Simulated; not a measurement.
# From density of states to photoemission: YSe

YSe (space group Fm3̄m, No. 225), with a = 5.703 Å. An LDA calculation by the program (a plane-wave cutoff of 420 eV and 8 × 8 × 8 k-points); the density of states was taken on 12 × 12 × 12 k-points. Each shell's density of states is weighted with its atomic cross section and its angular factor (linearly polarised light, analyser at 30°) and broadened (Gaussian of 0.6 eV, Lorentzian of 0.05 eV).

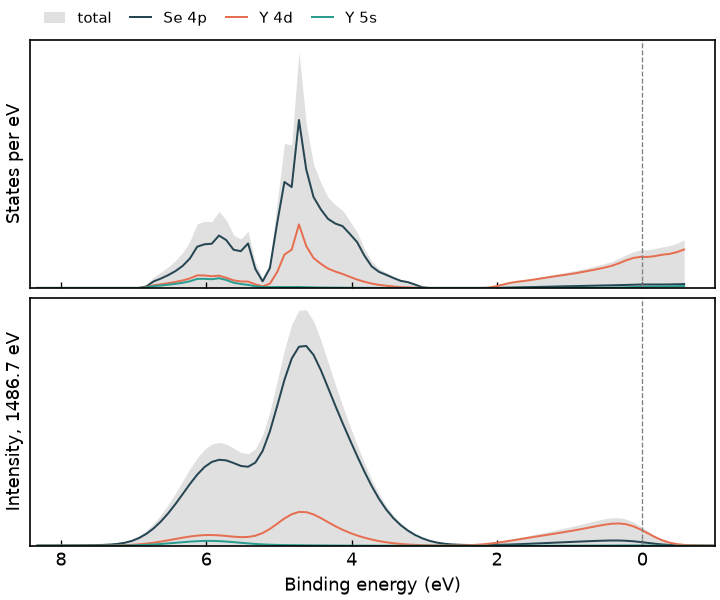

Of the filled states in the plot 62 % are Se 4p, but they give 78 % of the intensity that these states yield at 1486.7 eV, since their cross section per electron is the larger one. In the plot the spectrum peaks at 0.3 eV (Y 4d, 77 %), 4.6 eV (Se 4p, 85 %) and 5.8 eV (Se 4p, 83 %). Other strong lines lie outside the plot: Se 4s at 14.4 eV and Y 4p at 23.5 eV.

The levels are Kohn–Sham ones, so measured peaks can lie elsewhere, and satellites and background are missing.

Cost of the run (SCF, fields at the nuclei and DOS, LDA, YSe, 2 atoms, k-mesh 8×8×8, cutoff 420 eV, dense mesh 12×12×12): 2.6 s of wall time on 4 threads of Intel Xeon Platinum 8581C at 2.10GHz (Emerald Rapids), shared host.
